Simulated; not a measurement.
# Which axis? Three views of Li₃Al₂

Li₃Al₂ in the trigonal space group R3̄m; a = 4.447 Å and c = 14.150 Å. The picture shows the structure after relaxing cell and atoms with r²SCAN.

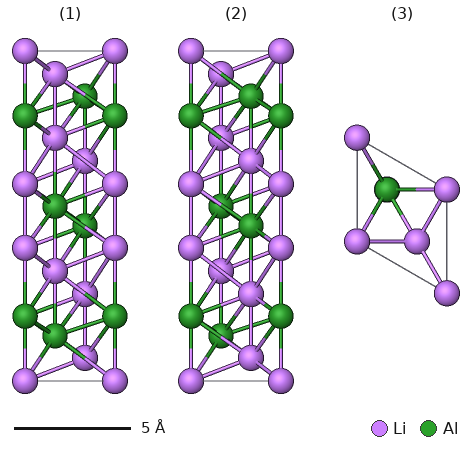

**Which panel looks down c?** Panel (3). Down c the outline of a hexagonal cell is a rhombus with angles of 60° and 120°, 4.45 Å on a side. The other two show rectangles of 3.85 by 14.15 Å, since a and b make an angle of 120° and so one of them is seen foreshortened.

Atoms that lie behind one another merge in such a view: the 34 balls drawn show at 22 places down a, 22 places down b and 6 places down c.

The structure is taken as given: this run doesn't tell whether it is the form that the compound takes at room conditions.

Cost of the run (cell relaxation, r2SCAN, Li3Al2, 5 atoms, k-mesh 10×10×10, cutoff 500 eV): 22 s of wall time on 4 threads of Intel Xeon Platinum 8259CL at 2.50GHz (Skylake/Cascade Lake), shared host.
